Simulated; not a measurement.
# Collinear magnetic orders of CrTe4Au

Wanted: the moments of CrTe4Au and the energy of each order that was tried.

Method: PBE with U = 3.5 eV on Cr d; plane-wave spin-polarised DFT, collinear, default PAW files, self-consistent single point.

**1. Starting point**

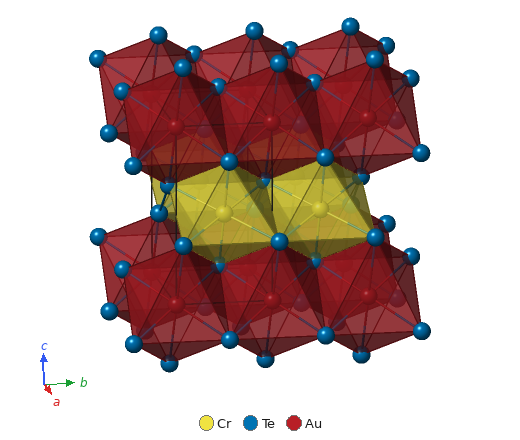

The cell as given, slightly off an axis (chromium yellow, tellurium blue, gold red). 1×2×1 cells are drawn. Some periodic images of atoms are drawn too.

**2. Order 1, typed as ferro +**

A self-consistent run from these starting moments shows which magnetic state they lead to.

All moments start parallel, the simplest order.

Contents of input.yaml:

```yaml
crystal:
  lattice:
    - [5.6078991734, 0.0, 0.0]
    - [0.0, 4.04164281, 0.0]
    - [-0.1448778543, 0.0, 7.5716833563]
  atoms:
    - { symbol: Cr, position: [0.0, 0.5, 0.5], spin: 3.0 }
    - { symbol: Te, position: [0.78514469, 0.5, 0.16999537] }
    - { symbol: Te, position: [0.70268527, 0.0, 0.61605974] }
    - { symbol: Te, position: [0.21485531, 0.5, 0.83000463] }
    - { symbol: Te, position: [0.29731473, 0.0, 0.38394026] }
    - { symbol: Au, position: [0.0, 0.0, 0.0] }
magnetization:
  spin_polarized: true
kpoints:
  mp_grid: { grid: [6, 8, 4] }
hamiltonian:
  xc: pbe
  hubbard: { sites: [{ species: Cr, l: d, u_eff: 3.5 }] }
scf:
  occupations: { method: fermi_dirac, width: 0.05 }
checkpoint:
  write: ground.run
  compress: false
  write_wavefunctions: false
  write_every: 100000
```

Started as:

```sh
$ dft run input.yaml --threads 4 --pin off --max-ram 8192MiB --backend cpu --events-out ev --progress --plain --runs-dir out
```

Numbers of over 12 decimals in the logs are rounded to 6 here.

The program printed:

```text
Cr: projections on atomic orbitals take those of the free atom [Ne] 3s2 3p6 3d5 4s1, of charge +0.00 (hamiltonian.pseudopotentials.projection_atoms); the dataset's partial waves leave at most 7.0e-7 of an orbital's norm unspanned inside its sphere
Te: projections on atomic orbitals take those of the free atom [Kr] 4d10 5s2 5p4, of charge +0.00 (hamiltonian.pseudopotentials.projection_atoms); the dataset's partial waves leave at most 7.8e-6 of an orbital's norm unspanned inside its sphere
Au: projections on atomic orbitals take those of the free atom [Kr 4d10 4f14] 5s2 5p6 5d10 6s1, of charge +0.00 (hamiltonian.pseudopotentials.projection_atoms); the dataset's partial waves leave at most 9.9e-5 of an orbital's norm unspanned inside its sphere
Engine: dft, aarch64-unknown-linux-gnu
Pseudopotentials: kind: paw
Pseudopotential: Cr, paw, valence charge 14, recommended cutoff 420 eV (normal), Cr.paw
Pseudopotential: Te, paw, valence charge 16, recommended cutoff 420 eV (normal), Te.paw
Pseudopotential: Au, paw, valence charge 19, recommended cutoff 420 eV (normal), Au.paw
Functional definition: PBE
  parameter kappa = 0.804
  parameter beta = 0.066725
  exchange = pbe_x(kappa = kappa, mu = beta*pi^2/3)
  correlation = pbe_c(beta = beta)
Crystal: 6 atoms, lattice volume = 171.613 Å³
Basis set: ecut = 420 eV, 3389 PW (Γ)
Bands: 60, of which v1, the nominal top of the filled ones, is band 49 counted from 1 (48 counted from 0)
Symmetry: 4 space group operations
Space group: P2/m (ITA 10), of the structure as read, at distance tolerance 5.6e-5 Å
Magnetic group: BNS 10.42 (UNI 49), of the structure as read, at distance tolerance 5.6e-5 Å
k-points: 70 of 192
Non-local potential: Cr, projectors of the file, l = 0: 3, l = 1: 2, l = 2: 3, l = 3: 1
Non-local potential: Te, projectors of the file, l = 0: 2, l = 1: 2, l = 2: 2, l = 3: 2
Non-local potential: Au, projectors of the file, l = 0: 3, l = 1: 2, l = 2: 2, l = 3: 1
PAW form: soft (Blöchl's): semilocal exchange-correlation on the pseudo side does not see the compensation charge
PAW one-centre angular grid: Cr, 590 points (default); XC on 64 Gauss nodes
PAW one-centre angular grid: Te, 590 points (default); XC on 64 Gauss nodes
PAW one-centre angular grid: Au, 590 points (default); XC on 64 Gauss nodes
Initial density: superposition of atomic densities (chi_scale 0.1, normalization cell, long waves kept (reshape's long-wave potential 0.33 eV rms))
Starting moments: Σ|m| = 3 μB on 1 of 6 sites
Initial wavefunctions: pseudopotential atomic-orbital guess
Functional: x = pbe(κ = 0.804, μ = 0.219515), c = pbe(β = 0.066725)
SCF iter   1: F=—  HF=-44461.844916 eV  |F-HF|=—  |Δ(HF+E_count)|=         —  Δρ=1.70e-1 (↑1.34e-1 ↓1.70e-1)  dr2=4.60e2  dr2_m=1.86e0  M=1.595 μB ∫|m|=2.158 μB  β_m=0.30  ethr=3.10e-3  ⟨swp⟩=7.2  Hψ=32963  notcnv=0  defer=29
preconditioner: auto → Kerker (q_TF=auto, 2.481 Å⁻¹)  [metal: Δε(μ)=0.000 eV  Ē_g=7.884 eV  σ=0.050 eV  W_gap=0.00  n_scr=42 (ndim 8)  ℏωp=18.1 eV  f_vac=0.039  D(μ)=8.31/eV (n_scr^D=76)]
spin=Collinear: Kerker preconditioning applied to the charge; magnetization (m = ρ↑ − ρ↓) channel mixes plain (no charge-response kernel on spin).
SCF iter   2: F=—  HF=-44450.319822 eV  |F-HF|=—  |Δ(HF+E_count)|=    1.15e1  Δρ=1.14e-1 (↑1.14e-1 ↓5.10e-2)  dr2=5.12e1  dr2_m=1.85e0  M=1.606 μB ∫|m|=2.185 μB  β_m=0.30  ethr=3.10e-3  ⟨swp⟩=4.6  Hψ=22468  notcnv=0  defer=341
SCF iter   3: F=—  HF=-44445.520287 eV  |F-HF|=—  |Δ(HF+E_count)|=    4.80e0  Δρ=3.29e-2 (↑2.19e-2 ↓3.29e-2)  dr2=4.09e0  dr2_m=6.94e-1  M=3.018 μB ∫|m|=3.825 μB  β_m=1.00  ethr=3.10e-3  ⟨swp⟩=3.7  Hψ=18914  notcnv=0  defer=452
SCF iter   4: F=—  HF=-44445.748019 eV  |F-HF|=—  |Δ(HF+E_count)|=   2.28e-1  Δρ=1.36e-2 (↑1.36e-2 ↓1.25e-2)  dr2=2.86e0  dr2_m=1.03e-1  M=3.111 μB ∫|m|=4.323 μB  β_m=1.00  ethr=3.10e-3  ⟨swp⟩=2.1  Hψ=13217  notcnv=0  defer=447
SCF iter   5: F=—  HF=-44445.622677 eV  |F-HF|=—  |Δ(HF+E_count)|=   1.25e-1  Δρ=7.09e-3 (↑7.09e-3 ↓5.05e-3)  dr2=8.34e-1  dr2_m=1.32e-2  M=3.086 μB ∫|m|=4.506 μB  β_m=0.30  ethr=2.94e-3  ⟨swp⟩=2.8  Hψ=17037  notcnv=0  defer=457
Mixer restart at iter 5: flushing history
spin-set hold released at iteration 5 (site moments contracting): the magnetisation degrees of freedom join the quasi-Newton model from the next iteration; the mixer history was flushed
SCF iter   6: F=—  HF=-44445.765750 eV  |F-HF|=—  |Δ(HF+E_count)|=   1.43e-1  Δρ=3.84e-3 (↑3.84e-3 ↓3.65e-3)  dr2=4.43e-1  dr2_m=5.28e-3  M=3.078 μB ∫|m|=4.527 μB  β_m=0.58  ethr=8.60e-4  ⟨swp⟩=2.2  Hψ=9757  notcnv=0  defer=453
SCF iter   7: F=—  HF=-44445.933401 eV  |F-HF|=—  |Δ(HF+E_count)|=   1.68e-1  Δρ=7.41e-3 (↑7.41e-3 ↓1.48e-3)  dr2=2.92e-1  dr2_m=2.11e-2  M=3.102 μB ∫|m|=4.692 μB  β_m=0.52  ethr=4.56e-4  ⟨swp⟩=2.8  Hψ=10674  notcnv=0  defer=457
SCF iter   8: F=—  HF=-44445.911821 eV  |F-HF|=—  |Δ(HF+E_count)|=   2.16e-2  Δρ=1.40e-3 (↑1.28e-3 ↓1.40e-3)  dr2=6.89e-2  dr2_m=8.45e-4  M=3.082 μB ∫|m|=4.683 μB  β_m=0.67  ethr=3.01e-4  ⟨swp⟩=2.7  Hψ=10949  notcnv=0  defer=445
SCF iter   9: F=—  HF=-44445.904598 eV  |F-HF|=—  |Δ(HF+E_count)|=   7.22e-3  Δρ=7.31e-4 (↑7.31e-4 ↓6.45e-4)  dr2=2.23e-2  dr2_m=9.35e-5  M=3.081 μB ∫|m|=4.713 μB  β_m=0.83  ethr=7.10e-5  ⟨swp⟩=2.0  Hψ=9343  notcnv=0  defer=445
[...]
SCF 1 converged in 18 iterations: F = -44445.903585 eV  dr2 = 1.28e-9
  greatest PAW one-centre occupation: 1.000 electrons in one spin orbital (limit 2), on the Au atom at site 5 (counted from 0), in its partial waves of l = 0
Symmetry: 2 space group operations
k-points: 100 of 192
Initial density: read from a saved state, or passed on in memory by an earlier SCF of this step, an earlier step, the calling program or the single point that the run made first
Starting moments: Σ|m| = 3 μB on 1 of 6 sites; this step starts from the density that it was given
[...]
preconditioner: auto → Kerker (q_TF=auto, 2.481 Å⁻¹)  [metal: Δε(μ)=0.015 eV  Ē_g=8.738 eV  σ=0.050 eV  W_gap=0.08  n_scr=42 (ndim 8)  ℏωp=18.1 eV  f_vac=0.052  D(μ)=1.15/eV (n_scr^D=2)]
spin=Collinear: Kerker preconditioning applied to the charge; magnetization (m = ρ↑ − ρ↓) channel mixes plain (no charge-response kernel on spin).
[...]
SCF iter   8: F=-44445.903585 eV  HF=-44445.903585 eV  |F-HF|=2.69e-8  |Δ(HF+E_count)|=   4.85e-8  Δρ=1.64e-6 (↑1.64e-6 ↓1.12e-6)  dr2=3.09e-8  dr2_m=8.09e-10  M=3.079 μB ∫|m|=4.713 μB  ethr=1.03e-10  ⟨swp⟩=2.0  Hψ=28125  notcnv=0
SCF iter   9: F=-44445.903585 eV  HF=-44445.903585 eV  |F-HF|=2.72e-8  |Δ(HF+E_count)|=  2.18e-11  Δρ=1.64e-6 (↑1.64e-6 ↓1.12e-6)  dr2=3.13e-8  dr2_m=8.09e-10  M=3.079 μB ∫|m|=4.713 μB  ethr=3.18e-11  ⟨swp⟩=1.0  Hψ=32995  notcnv=0
SCF 2 converged in 9 iterations: F = -44445.903585 eV  dr2 = 3.13e-8
SCF iter   1: F=—  HF=-44445.367241 eV  |F-HF|=—  |Δ(HF+E_count)|=         —  Δρ=1.39e-2 (↑1.39e-2 ↓1.66e-4)  dr2=3.62e-1  dr2_m=7.62e-2  M=3.113 μB ∫|m|=4.332 μB  ethr=1.03e-6  ⟨swp⟩=1.3  Hψ=61575  notcnv=0
preconditioner: auto → Kerker (q_TF=auto, 2.481 Å⁻¹)  [metal: Δε(μ)=0.018 eV  Ē_g=8.738 eV  σ=0.050 eV  W_gap=0.09  n_scr=42 (ndim 8)  ℏωp=18.1 eV  f_vac=0.052  D(μ)=1.19/eV (n_scr^D=4)]
spin=Collinear: Kerker preconditioning applied to the charge; magnetization (m = ρ↑ − ρ↓) channel mixes plain (no charge-response kernel on spin).
SCF iter   2: F=—  HF=-44445.914061 eV  |F-HF|=—  |Δ(HF+E_count)|=         —  Δρ=6.01e-3 (↑6.01e-3 ↓7.43e-4)  dr2=1.29e-1  dr2_m=1.33e-2  M=3.064 μB ∫|m|=4.744 μB  ethr=1.03e-6  ⟨swp⟩=1.3  Hψ=35685  notcnv=0
SCF iter   3: F=—  HF=-44445.904425 eV  |F-HF|=—  |Δ(HF+E_count)|=   9.64e-3  Δρ=1.37e-3 (↑1.37e-3 ↓5.62e-4)  dr2=7.13e-3  dr2_m=8.92e-4  M=3.076 μB ∫|m|=4.743 μB  ethr=1.03e-6  ⟨swp⟩=1.1  Hψ=27006  notcnv=0
SCF iter   4: F=—  HF=-44445.903621 eV  |F-HF|=—  |Δ(HF+E_count)|=   8.03e-4  Δρ=3.69e-4 (↑3.69e-4 ↓7.01e-5)  dr2=3.26e-4  dr2_m=4.49e-5  M=3.078 μB ∫|m|=4.715 μB  ethr=1.03e-6  ⟨swp⟩=1.0  Hψ=24408  notcnv=0
SCF iter   5: F=—  HF=-44445.903584 eV  |F-HF|=—  |Δ(HF+E_count)|=   3.70e-5  Δρ=2.86e-5 (↑2.51e-5 ↓2.86e-5)  dr2=4.62e-6  dr2_m=3.12e-7  M=3.079 μB ∫|m|=4.715 μB  ethr=3.36e-7  ⟨swp⟩=1.0  Hψ=17637  notcnv=0
SCF iter   6: F=—  HF=-44445.903585 eV  |F-HF|=—  |Δ(HF+E_count)|=   1.26e-7  Δρ=3.08e-6 (↑3.08e-6 ↓1.79e-6)  dr2=4.57e-8  dr2_m=4.26e-9  M=3.079 μB ∫|m|=4.713 μB  ethr=1.03e-10  ⟨swp⟩=2.9  Hψ=22809  notcnv=0
SCF iter   7: F=-44445.903585 eV  HF=-44445.903585 eV  |F-HF|=5.31e-10  |Δ(HF+E_count)|=   2.23e-9  Δρ=2.46e-7 (↑2.46e-7 ↓2.21e-7)  dr2=5.83e-10  dr2_m=1.25e-11  M=3.079 μB ∫|m|=4.713 μB  ethr=4.71e-11  ⟨swp⟩=1.0  Hψ=18273  notcnv=0
SCF iter   8: F=-44445.903585 eV  HF=-44445.903585 eV  |F-HF|=5.53e-10  |Δ(HF+E_count)|=  2.91e-11  Δρ=2.54e-7 (↑2.54e-7 ↓2.26e-7)  dr2=6.22e-10  dr2_m=1.35e-11  M=3.079 μB ∫|m|=4.713 μB  ethr=1.00e-12  ⟨swp⟩=1.7  Hψ=26496  notcnv=0
SCF 3 converged in 8 iterations: F = -44445.903585 eV  dr2 = 6.22e-10
an SCF from another whole filling of 1 corrected shell (1 electron), with 2 of the crystal's symmetry operations given up (100 k-points in place of 70), reached no lower state that the run goes on to. This is no proof of a minimum. Whole fillings of corrected shells: 2 of 2 tried, 0 with no close
SCF converged after 18 iterations
an eigenvalue changed by more than its tolerance at an iteration that met the thresholds in force, so the SCF went on 1 time: the last check found none over its tolerance
Magnetization: 3.0790 μB (50.0395 up, 46.9605 down)
Absolute magnetization: 4.7212 μB (∫|ρ↑−ρ↓|, with the PAW one-centre terms)
Spin contamination: 0.5580 ħ² per cell (⟨S²⟩ above its minimum at these occupations)
Per-site moments (μB) at R_I (Å): [(3.506282, 1.135858), (-0.075946, 1.110858), (-0.158429, 1.144063), (-0.075946, 1.110858), (-0.158429, 1.144063), (0.00233558, 1.110858)]
Free energy (F): -44445.903585 eV
Harris-Foulkes:  -44445.903585 eV  (|F-HF|=9.46e-11)
Internal energy: -44445.893897 eV  (E = F + TS)
E sigma→0 (E₀):  -44445.898741 eV
Entropy (-TS):   -0.009688 eV (-1.615 meV/atom)
Fermi energy:    10.009541 eV
--- Per-component energies (eV) ---
  E_band       = -1660.356764
  E_kinetic    = 1667.977409
  E_local      = -9912.018443  (includes V_loc(G=0)·N_el)
  E_nonlocal   = -1084.012751
  E_hartree    = 5333.624352
  E_xc         = -863.221528
  E_vxc        = -867.631303  (∫ρ·V_xc dr)
  E_hubbard    = 1.549348  (on-site DFT+U / exact-exchange correction)
  E_vhub       = -5.415901  (the Hubbard potential's part of the band-sum identity)
  E_paw        = -29555.043977  (= ΣΔE_a)
  E_vpaw       = -2126.505782  (= ΣTr[D̂ρ^β])
  E_aug_tail   = 0.001132  (compensation charges beyond the density's cutoff)
  E_ewald      = -10034.749439
  E_smearing   = -0.009688  (= −TS)
  E_closure    = -0.000000  (closes the sum)
  Σ components = -44445.903585   (vs F -44445.903585, Δ=0.00e0)
Occupation matrices written to <dir>
```

The job ended after 8.9 min (4 threads of Arm Neoverse V1, shared host; peak memory 4.8 GiB).

Site moment by atom:

```tsv
atom	site moment (μB)
Cr1	3.51
Te2	-0.08
Te3	-0.16
Te4	-0.08
Te5	-0.16
Au6	0.00
```

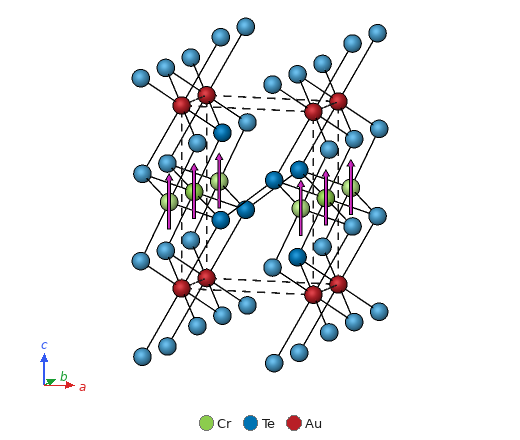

Site moment as arrows, the longest 3.51 μB. Up and down stand for the sign. Arrows give size and sign along the axis of quantisation, drawn up and down the page. Some periodic images of atoms are drawn too.

The run ends ferromagnetic, with moments up to 3.51 μB.

**3. Run 2 (antiferro q=(0,1/2,0) +−)**

Wavevectors q are in fractions of the reciprocal vectors of the first cell as typed.

Opposed moments come next; the k mesh has the same density, so that energies compare.

The shells start from the occupation matrices of the lowest run so far, in the hope that the orders share one orbital state.

This order needs a doubled cell of 12 atoms.

Contents of input.yaml:

```yaml
crystal:
  lattice:
    - [5.6078991734, 0.0, 0.0]
    - [0.0, 8.08328562, 0.0]
    - [-0.1448778543, 0.0, 7.5716833563]
  atoms:
    - { symbol: Cr, position: [0.0, 0.25, 0.5], spin: 3.0 }
    - { symbol: Cr, position: [0.0, 0.75, 0.5], spin: -3.0 }
    - { symbol: Te, position: [0.78514469, 0.25, 0.16999537] }
    - { symbol: Te, position: [0.78514469, 0.75, 0.16999537] }
    - { symbol: Te, position: [0.70268527, 0.0, 0.61605974] }
    - { symbol: Te, position: [0.70268527, 0.5, 0.61605974] }
    - { symbol: Te, position: [0.21485531, 0.25, 0.83000463] }
    - { symbol: Te, position: [0.21485531, 0.75, 0.83000463] }
    - { symbol: Te, position: [0.29731473, 0.0, 0.38394026] }
    - { symbol: Te, position: [0.29731473, 0.5, 0.38394026] }
    - { symbol: Au, position: [0.0, 0.0, 0.0] }
    - { symbol: Au, position: [0.0, 0.5, 0.0] }
magnetization:
  spin_polarized: true
kpoints:
  mp_grid: { grid: [6, 4, 4] }
hamiltonian:
  xc: pbe
  hubbard:
    occupation_matrices:
      a0_more:
        matrix:
          - [0.8191, 0.1404, 0.0, -0.0229, 0.0]
          - [0.1404, 0.8658, 0.0, 0.0244, 0.0]
          - [0.0, 0.0, 0.9416, 0.0, -0.0931]
          - [-0.0229, 0.0244, 0.0, 0.9805, 0.0]
          - [0.0, 0.0, -0.0931, 0.0, 0.7539]
      a0_less:
        matrix:
          - [0.1363, -0.0803, 0.0, 0.0202, 0.0]
          - [-0.0803, 0.1002, 0.0, -0.0074, 0.0]
          - [0.0, 0.0, 0.0554, 0.0, 0.0596]
          - [0.0202, -0.0074, 0.0, 0.0391, 0.0]
          - [0.0, 0.0, 0.0596, 0.0, 0.1736]
    sites:
      - { site: 0, l: d, u_eff: 3.5, starting_ns: [{ spin: up, occupation_matrix: a0_more }, { spin: down, occupation_matrix: a0_less }] }
      - { site: 1, l: d, u_eff: 3.5, starting_ns: [{ spin: up, occupation_matrix: a0_less }, { spin: down, occupation_matrix: a0_more }] }
scf:
  occupations: { method: fermi_dirac, width: 0.05 }
  lower_state_search: "off"
checkpoint:
  write: ground.run
  compress: false
  write_wavefunctions: false
  write_every: 100000
```

The program printed:

```text
[...]
Crystal: 12 atoms, lattice volume = 343.226 Å³
Basis set: ecut = 420 eV, 6751 PW (Γ)
Bands: 120, of which v1, the nominal top of the filled ones, is band 97 counted from 1 (96 counted from 0)
Symmetry: 4 space group operations
[...]
k-points: 42 of 96
[...]
Starting moments: Σ|m| = 6 μB on 2 of 12 sites
Starting magnetic order: antiferromagnet; a translation exchanges its spin sublattices: spin-degenerate at every k-point
[...]
SCF iter   1: F=—  HF=-88921.222396 eV  |F-HF|=—  |Δ(HF+E_count)|=         —  Δρ=1.40e-1 (↑1.40e-1 ↓1.40e-1)  dr2=7.93e2  dr2_m=1.81e0  M=0.000 μB ∫|m|=4.510 μB  β_m=0.30  ethr=3.10e-3  ⟨swp⟩=6.6  Hψ=19296  notcnv=0  defer=142
[...]
SCF iter  16: F=—  HF=-88891.817401 eV  |F-HF|=—  |Δ(HF+E_count)|=   4.57e-4  Δρ=5.61e-5 (↑5.61e-5 ↓5.61e-5)  dr2=7.82e-6  dr2_m=6.90e-6  M=0.000 μB ∫|m|=9.220 μB  β_m=0.30  ethr=1.30e-8  ⟨swp⟩=2.0  Hψ=8807  notcnv=0  defer=461
[...]
spin-set hold released at iteration 16 (site moments' squared step at or under half its running peak, from the soft ceiling on): the magnetisation degrees of freedom join the quasi-Newton model from the next iteration; the mixer history was flushed
SCF iter  17: F=—  HF=-88891.817773 eV  |F-HF|=—  |Δ(HF+E_count)|=   3.72e-4  Δρ=1.06e-4 (↑1.06e-4 ↓1.06e-4)  dr2=1.85e-5  dr2_m=3.27e-5  M=0.000 μB ∫|m|=9.227 μB  β_m=0.65  ethr=4.03e-9  ⟨swp⟩=2.0  Hψ=8655  notcnv=0  defer=461
[...]
SCF iter  22: F=-88891.818375 eV  HF=-88891.818375 eV  |F-HF|=1.12e-9  |Δ(HF+E_count)|=   9.37e-8  Δρ=1.36e-6 (↑1.36e-6 ↓1.36e-6)  dr2=1.75e-8  dr2_m=2.79e-9  M=0.000 μB ∫|m|=9.258 μB  ethr=3.94e-11  ⟨swp⟩=1.0  Hψ=13892  notcnv=0
SCF 1 converged in 22 iterations: F = -88891.818375 eV  dr2 = 1.75e-8
[...]
SCF converged after 22 iterations
[...]
Magnetization: 0.0000 μB (97.0000 up, 97.0000 down)
Absolute magnetization: 9.2857 μB (∫|ρ↑−ρ↓|, with the PAW one-centre terms)
[...]
Per-site moments (μB) at R_I (Å): [(3.512097, 1.135858), (-3.512097, 1.135858), (-0.104265, 1.110858), (0.104265, 1.110858), (-5.95991836976133e-17, 1.144063), (1.6577277840246972e-16, 1.144063), (-0.104265, 1.110858), (0.104265, 1.110858), (8.35748946384546e-16, 1.144063), (-7.199842123294719e-16, 1.144063), (-2.1550263204224166e-16, 1.110858), (2.2046127360250394e-16, 1.110858)]
Free energy (F): -88891.818375 eV
[...]
Internal energy: -88891.802453 eV  (E = F + TS)
E sigma→0 (E₀):  -88891.810414 eV
Entropy (-TS):   -0.015922 eV (-1.327 meV/atom)
Fermi energy:    10.070307 eV
[...]
--- Specified on-site occupations, and those of the state reported ---
  electrons in the specified blocks: 9.7310 specified, 9.7208 found
  site 1 (l=d) ↑: largest change of an orbital's occupation 0.0114; electrons 0.5046 specified, 0.4975 found; spectral distance 0.0118
  site 0 (l=d) ↓: largest change of an orbital's occupation 0.0114; electrons 0.5046 specified, 0.4975 found; spectral distance 0.0118
[...]
Occupation matrices written to <dir>
```

The job ended after 74 s (4 threads; peak memory 3.1 GiB; 4.9 min of CPU time).

Site moment by atom:

```tsv
atom	site moment (μB)
Cr1	3.51
Cr2	-3.51
Te3	-0.10
Te4	0.10
Te5	0.00
Te6	0.00
Te7	-0.10
Te8	0.10
Te9	0.00
Te10	0.00
Au11	0.00
Au12	0.00
```

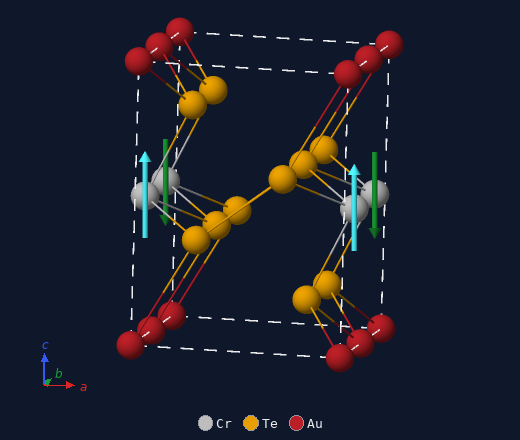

Site moment as arrows, the longest 3.51 μB. Up and down stand for the sign. Arrows give size and sign along the axis of quantisation, drawn up and down the page. The two directions have two colours. Some periodic images of atoms are drawn too.

The run ends antiferromagnetic, with moments up to 3.51 μB, 0.934 meV an atom below the first run in free energy.

(Continued in part 2 of 2.)

[Logs and program files are shortened in this print: banners, set-up blocks, solver, clock and traceback lines can be left out without a mark of their own.]

[Logs are printed without paths, hosts, clocks, repeated set-up lines and the standing remarks that a program may print on its own settings, such as how far it seeks lower states.]

[Hosts, paths, dates, database ids (printed as entryN), source tags and the programs' standing remarks are cut or masked in the printed files.]

[Where a cell is said to come from a database of computed structures, the database is the Materials Project.]
